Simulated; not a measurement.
# Single-point calculation of Eu

System: Eu (2 atoms in the cell).
Method: DFT, PBE, plane waves, PAW, Ueff = 6 eV on Eu f, spin-polarised.

The structure derives from an entry of the Crystallography Open Database. Figures and captions count atoms from 1; the log counts them from 0 in places.

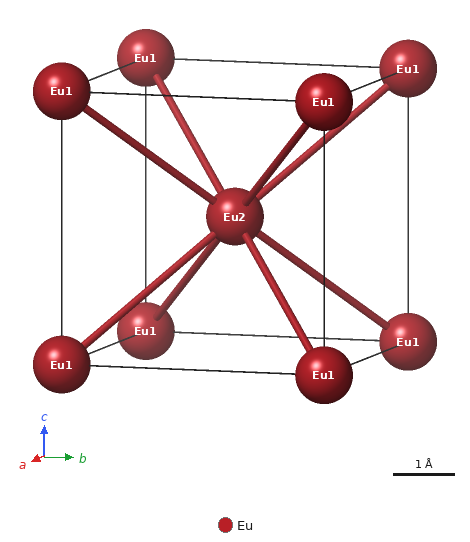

**Figure 1.** The input geometry (ball-and-stick view of the cell of the calculation, seen slightly off an axis; atoms are numbered from 1 in the order of the input).

The input
```yaml
crystal:
  lattice:
    - [4.549517344, 0.0, 0.0]
    - [0.0, 4.549517344, 0.0]
    - [0.0, 0.0, 4.549517344]
  atoms:
    - { symbol: Eu, position: [0.0, 0.0, 0.0], spin: 7.0 }
    - { symbol: Eu, position: [0.5, 0.5, 0.5], spin: 7.0 }
basis:
  ecutwfc: 300
  ecutrho_ratio: 4
kpoints:
  mp_grid: { grid: [3, 3, 3] }
hamiltonian:
  xc: pbe
  hubbard: { sites: [{ species: Eu, l: f, u_eff: 6.0 }] }
scf:
  occupations: { method: gaussian, width: 0.05 }
output:
  forces: true
  stress: true
  eigenvalues: true
  populations: true
  hubbard: { sites: [{ species: Eu, l: f }] }
magnetization:
  spin_polarized: true
```

Run as:
```bash
dft run input.yaml --threads 1 --pin off --max-ram 2560MiB --backend cpu --events-out ev --progress --plain --runs-dir out
```

Log
```
Warning: basis.ecutwfc = 300 eV is below the records' recommended 420 eV, and the density's cutoff is lower with it unless basis.ecutrho_ratio is high enough to keep the records' density cutoff: compare with a run at a higher cutoff
Warning: basis.ecutrho_ratio = 4 (ecutrho = 1200 eV) is below the records' recommended 1680 eV
Eu: projections on atomic orbitals take those of the free atom [Kr 4d10] 4f7 5s2 5p6 5d0 6s2, of charge +0.00 (hamiltonian.pseudopotentials.projection_atoms); the dataset's partial waves leave at most 1.0e-3 of an orbital's norm unspanned inside its sphere
band count auto-derived: 30 (N_el = 34.0; filled up to band 17; 29 by the electrons, moments and atoms)
Engine: dft, x86_64-unknown-linux-gnu
Pseudopotentials: kind: paw
Pseudopotential: Eu, paw, valence charge 17, recommended cutoff 420 eV (normal), Eu.paw
Functional definition: PBE
  parameter kappa = 0.804
  parameter beta = 0.06672455060314922
  exchange = pbe_x(kappa = kappa, mu = beta*pi^2/3)
  correlation = pbe_c(beta = beta)
Crystal: 2 atoms, lattice volume = 94.166 Å³
Basis set: ecut = 300 eV, 1141 PW (Γ), exchange–correlation on 54×54×54 points (8 copies of the dense FFT grid, shifted against one another)
Bands: 31, of which v1, the nominal top of the filled ones, is band 17 counted from 1 (16 counted from 0)
Symmetry: 96 space group operations
Space group: Im-3m (ITA 229), of the structure as read, at distance tolerance 4.5e-5 Å
Magnetic group: BNS 229.140 (UNI 1642), of the structure as read, at distance tolerance 4.5e-5 Å
k-points: 4 of 27
Non-local potential: Eu, projectors of the file, l = 0: 3, l = 1: 2, l = 2: 2, l = 3: 3
PAW form: soft (Blöchl's): semilocal exchange-correlation on the pseudo side does not see the compensation charge
PAW one-centre angular grid: Eu, 590 points (default); XC on 64 Gauss nodes
Initial density: superposition of atomic densities (chi_scale 0.1, normalization cell)
Initial wavefunctions: pseudopotential atomic-orbital guess
Functional: x = pbe(κ = 0.804, μ = 0.2195149727645171), c = pbe(β = 0.06672455060314922)
SCF iter   1: F=—  HF=-17528.118338 eV  |F-HF|=—  |Δ(HF+E_count)|=         —  Δρ=6.61e-2 (↑6.61e-2 ↓3.14e-2)  dr2=3.93e0  dr2_m=1.19e0  M=14.517 μB ∫|m|=14.517 μB  β_m=0.30  ethr=3.10e-3  ⟨swp⟩=5.0  Hψ=890  notcnv=0
preconditioner: auto → Resta (q_TF=auto, 2.302 Å⁻¹)  ε∞=4.8  [insulator: Δε(μ)=0.082 eV  Ē_g=8.371 eV  σ=0.050 eV  W_gap=0.72  n_scr=18 (ndim 8)  ℏωp=16.2 eV  f_vac=0.000  D(μ)=6.39/eV (n_scr^D=80)  ε∞_Penn≈4.8]
spin=Collinear: Resta preconditioning applied to the charge; magnetization (m = ρ↑ − ρ↓) channel mixes plain (no charge-response kernel on spin).
SCF iter   2: F=—  HF=-17529.595335 eV  |F-HF|=—  |Δ(HF+E_count)|=    1.48e0  Δρ=3.89e-2 (↑3.89e-2 ↓2.04e-2)  dr2=1.26e0  dr2_m=4.80e-1  M=14.519 μB ∫|m|=14.519 μB  β_m=0.47  ethr=3.10e-3  ⟨swp⟩=3.8  Hψ=670  notcnv=0
SCF iter   3: F=—  HF=-17531.884502 eV  |F-HF|=—  |Δ(HF+E_count)|=    2.29e0  Δρ=1.46e-2 (↑1.46e-2 ↓5.98e-3)  dr2=2.03e-1  dr2_m=5.42e-2  M=14.519 μB ∫|m|=14.519 μB  β_m=0.64  ethr=3.10e-3  ⟨swp⟩=3.1  Hψ=632  notcnv=0
SCF iter   4: F=—  HF=-17532.314071 eV  |F-HF|=—  |Δ(HF+E_count)|=   4.30e-1  Δρ=3.63e-3 (↑3.63e-3 ↓2.01e-3)  dr2=1.06e-2  dr2_m=3.20e-3  M=14.519 μB ∫|m|=14.519 μB  β_m=0.67  ethr=5.98e-4  ⟨swp⟩=3.8  Hψ=692  notcnv=0
SCF iter   5: F=—  HF=-17532.333181 eV  |F-HF|=—  |Δ(HF+E_count)|=   1.91e-2  Δρ=6.60e-4 (↑6.60e-4 ↓5.94e-4)  dr2=1.13e-3  dr2_m=3.86e-5  M=14.519 μB ∫|m|=14.519 μB  β_m=0.83  ethr=3.12e-5  ⟨swp⟩=2.9  Hψ=503  notcnv=0
SCF iter   6: F=—  HF=-17532.334178 eV  |F-HF|=—  |Δ(HF+E_count)|=   9.96e-4  Δρ=3.45e-4 (↑3.45e-4 ↓7.72e-5)  dr2=9.64e-5  dr2_m=2.10e-5  M=14.519 μB ∫|m|=14.519 μB  β_m=0.89  ethr=3.31e-6  ⟨swp⟩=2.8  Hψ=416  notcnv=0
SCF iter   7: F=—  HF=-17532.334184 eV  |F-HF|=—  |Δ(HF+E_count)|=   5.88e-6  Δρ=1.54e-5 (↑1.54e-5 ↓1.32e-5)  dr2=3.00e-7  dr2_m=1.96e-8  M=14.519 μB ∫|m|=14.519 μB  β_m=0.95  ethr=2.83e-7  ⟨swp⟩=2.0  Hψ=376  notcnv=0
Initial density: handed on by an earlier stage of this run
iter 1 solved again at ethr=7.66e-10 eV; its pass at ethr=2.94e-6 eV (dr2=2.60e-7 eV) is discarded
SCF iter   1: F=—  HF=-17532.334185 eV  |F-HF|=—  |Δ(HF+E_count)|=         —  Δρ=1.71e-5 (↑1.71e-5 ↓1.31e-5)  dr2=2.91e-7  dr2_m=6.78e-8  M=14.519 μB ∫|m|=14.519 μB  ethr=7.66e-10  ⟨swp⟩=3.4  Hψ=2104  notcnv=0
iteration 1: the SCF starts in the orbital order of the open f shells that the search before it chose, by its bands or by converging an SCF in each of two, with that order's moments; no other order was found more than 0.2 meV higher (one found slightly lower counts as degenerate)
preconditioner: auto → Resta (q_TF=auto, 2.302 Å⁻¹)  ε∞=3.3  [insulator: Δε(μ)=0.121 eV  Ē_g=13.763 eV  σ=0.050 eV  W_gap=0.91  n_scr=18 (ndim 8)  ℏωp=21.0 eV  f_vac=0.000  D(μ)=1.85/eV (n_scr^D=6)  ε∞_Penn≈3.3]
spin=Collinear: Resta preconditioning applied to the charge; magnetization (m = ρ↑ − ρ↓) channel mixes plain (no charge-response kernel on spin).
SCF iter   2: F=—  HF=-17532.334186 eV  |F-HF|=—  |Δ(HF+E_count)|=   9.54e-7  Δρ=1.88e-5 (↑1.88e-5 ↓4.30e-6)  dr2=4.10e-7  dr2_m=5.14e-8  M=14.519 μB ∫|m|=14.519 μB  β_m=0.30  ethr=7.66e-10  ⟨swp⟩=2.1  Hψ=388  notcnv=0
iter 3 met the thresholds in force, and the SCF goes on: an eigenvalue changes by 0.85 meV, over its tolerance of 0.50 meV (output.eigenvalues, Limitations)
SCF iter   3: F=-17532.334186 eV  HF=-17532.334186 eV  |F-HF|=3.29e-8  |Δ(HF+E_count)|=   1.56e-7  Δρ=4.69e-6 (↑4.69e-6 ↓2.29e-6)  dr2=4.15e-8  dr2_m=2.07e-9  M=14.519 μB ∫|m|=14.519 μB  β_m=0.34  ethr=2.94e-10  ⟨swp⟩=4.4  Hψ=1037  notcnv=0
SCF iter   4: F=-17532.334186 eV  HF=-17532.334186 eV  |F-HF|=1.09e-9  |Δ(HF+E_count)|=   7.77e-9  Δρ=1.21e-6 (↑5.96e-7 ↓1.21e-6)  dr2=2.49e-9  dr2_m=3.77e-10  M=14.519 μB ∫|m|=14.519 μB  ethr=1.22e-10  ⟨swp⟩=2.2  Hψ=758  notcnv=0
SCF 1 converged in 4 iterations: F = -17532.334186 eV  dr2 = 2.49e-9
  greatest PAW one-centre occupation: 1.000 electrons in one spin orbital (limit 2), on the Eu atom at site 1 (counted from 0), in its partial waves of l = 0
SCF converged after 11 iterations (7 of them in the search for the orbital order of the open f shells)
an eigenvalue changed by more than its tolerance at an iteration that met the thresholds in force, so the SCF went on 1 time: the last check found none over its tolerance
Magnetization: 14.5185 μB (24.2593 up, 9.7407 down)
Absolute magnetization: 14.5185 μB (∫|ρ↑−ρ↓|, with the PAW one-centre terms)
Spin contamination: 0.0101 ħ² per cell (⟨S²⟩ above its minimum at these occupations)
Per-site moments (μB) at R_I (Å): [(7.113801350515163, 1.6252490078805366), (7.113801350515154, 1.6252490078805366)]
Free energy (F): -17532.334186 eV
Harris-Foulkes:  -17532.334186 eV  (|F-HF|=1.09e-9)
Internal energy: -17532.331868 eV  (E = F + TS)
E sigma→0 (E₀):  -17532.333027 eV
Entropy (-TS):   -0.002318 eV (-1.159 meV/atom)
Fermi energy:    8.052480 eV
--- Per-component energies (eV) ---
  E_band       = -157.044759
  E_kinetic    = 692.633856
  E_local      = -4544.013756  (includes V_loc(G=0)·N_el)
  E_nonlocal   = 971.351777
  E_hartree    = 1814.359384
  E_xc         = -348.452886
  E_vxc        = -397.908867  (∫ρ·V_xc dr)
  E_hubbard    = 0.105071  (on-site DFT+U / exact-exchange correction)
  E_vhub       = -41.697877  (the Hubbard potential's part of the band-sum identity)
  E_paw        = -12789.465251  (= ΣΔE_a)
  E_vpaw       = -466.124749  (= ΣTr[D̂ρ^β])
  E_aug_tail   = -0.000008  (compensation charges beyond the density's cutoff)
  E_ewald      = -3328.850055
  E_smearing   = -0.002318  (= −TS)
  E_closure    = -0.000000  (closes the sum)
  Σ components = -17532.334186   (vs F -17532.334186, Δ=0.00e0)
--- Forces (eV/Å), atoms counted from 1 ---
  atom   1  Eu     0.00000000    -0.00000000    -0.00000000
  atom   2  Eu     0.00000000    -0.00000000    -0.00000000
  max |Σ_I F_I| component: 4.31e-29 eV/Å
--- Stress (GPa, compression-positive) ---
       -0.268471       0.000000      -0.000000
        0.000000      -0.268471       0.000000
       -0.000000       0.000000      -0.268471
  P = ⅓ Tr σ = -0.2685 GPa (-2.685 kbar)
--- Band table (eV; the first three rows and the last of 8) ---
  k-point 0 ↑: bands = ["-33.2389", "-33.2019", "-12.1677", "-12.1677", "-12.1677", "-11.9385", "-11.9385", "-11.9385", "3.8923", "5.1119", "5.1131", "5.1131", "5.1131", "5.1434", "5.1434", "5.1434", "5.2575", "5.2575", "5.2575", "5.2812", "5.2812", "5.2812", "5.3041", "7.2292", "7.2292", "9.8822", "9.8822", "9.8822", "11.4632", "11.4632", "12.5309"]
  k-point 1 ↑: bands = ["-33.2285", "-33.2101", "-12.1493", "-12.1074", "-12.1074", "-12.0367", "-11.9930", "-11.9930", "4.9647", "5.1173", "5.1396", "5.1499", "5.1648", "5.1648", "5.1846", "5.1846", "5.1995", "5.2152", "5.2392", "5.2470", "5.2470", "5.2584", "5.2584", "7.0770", "8.0002", "9.7501", "9.7501", "9.9202", "10.4576", "10.4576", "10.5076"]
  k-point 2 ↑: bands = ["-33.2224", "-33.2139", "-12.2351", "-12.1804", "-12.0761", "-12.0188", "-11.9972", "-11.9391", "5.1164", "5.1191", "5.1490", "5.1580", "5.1587", "5.1866", "5.2035", "5.2221", "5.2225", "5.2327", "5.2482", "5.2490", "5.2502", "5.2773", "5.7655", "7.0606", "8.1894", "8.7586", "8.8891", "9.1895", "10.2706", "11.3399", "11.7420"]
  k-point 3 ↓: bands = ["-30.0278", "-30.0204", "-9.8375", "-9.7958", "-9.7958", "-9.6014", "-9.6014", "-9.5577", "7.2828", "8.4587", "8.7595", "8.7595", "9.0899", "9.0899", "12.7788", "12.7788", "12.9380", "12.9380", "13.4051", "13.9641", "15.3989", "15.6866", "15.6906", "15.6906", "15.6957", "15.6957", "15.8265", "15.8848", "15.9531", "15.9531", "15.9902"]
Occupation matrices written to [file]
--- Löwdin populations: 2 sites ---
  site symbol       q [e]    m [muB]
     0     Eu     16.9772     7.2588
     1     Eu     16.9772     7.2588
  spilling = 0.001339 (of n_electrons = 34.000000)
--- Occupation matrices: 2 shells (run DFT+U table (all-electron-ortho-atomic); ε = 6.68e-4) ---
  Eu0 f_4F: site group Oh (m-3m)
  Eu0 f_4F up     Tr n = 6.9835  λ = 0.997 0.997 0.997 0.998 0.998 0.998 0.998  [3× z(x2-y2) 0.33 (T2u 1.00) T2u(1.00) | 4× z3 0.25 (T1u 0.75) T1u(0.75)]
  Eu0 f_4F dn     Tr n = 0.0011  λ = 0.000 0.000 0.000 0.000 0.000 0.000 0.000  [7× z3 0.14 (T1u 0.43) T1u(0.43)]
  Eu1 f_4F: site group Oh (m-3m)
  Eu1 f_4F up     Tr n = 6.9835  λ = 0.997 0.997 0.997 0.998 0.998 0.998 0.998  [3× z(x2-y2) 0.33 (T2u 1.00) T2u(1.00) | 4× z3 0.25 (T1u 0.75) T1u(0.75)]
  Eu1 f_4F dn     Tr n = 0.0011  λ = 0.000 0.000 0.000 0.000 0.000 0.000 0.000  [7× z3 0.14 (T1u 0.43) T1u(0.43)]
  Tr n, λ and their labels are of the run-group-symmetrised matrices; stabiliser: 96 of 192 elements of G0×{1,Θ} (closed), max defect 4.0e-15 at τ = 1.4e-4
```

Summary

```json
{"quantity": "outcome", "value": "converged"}
{"quantity": "space group (tolerance 0.01 Å)", "value": "Im-3m (229)"}
{"quantity": "electrons treated", "value": "34"}
{"quantity": "free energy", "value": "−17532.3342 eV"}
{"quantity": "Fermi energy", "value": "8.052 eV"}
{"quantity": "gap on the k-point mesh", "value": "none (metallic)"}
{"quantity": "net moment of the cell", "value": "14.52 μB"}
{"quantity": "integrated absolute moment", "value": "14.52 μB"}
{"quantity": "pressure", "value": "−0.27 GPa"}
{"quantity": "largest force (length of the vector)", "value": "under 0.001 eV/Å"}
{"quantity": "hardware", "value": "1 thread of Intel Xeon @ 2.50GHz (Skylake/Cascade Lake), 189 GiB of memory available, shared host"}
{"quantity": "wall time", "value": "13 s"}
{"quantity": "peak memory", "value": "0.39 GiB"}
```

Remarks

Settings chosen away from the usual ones: coarse mesh, to find the state of the open shells. These settings are looser than, or depart from, a standard set-up, so the numbers are not reference values for this system. The k-point mesh is coarse (a preliminary or cheap run), so energies and forces are approximate. Warnings of the run: the cutoff is below the recommended one; the state was not tested for a lower one. DFT+U on an f shell has many self-consistent states, and spin–orbit coupling is left out here.
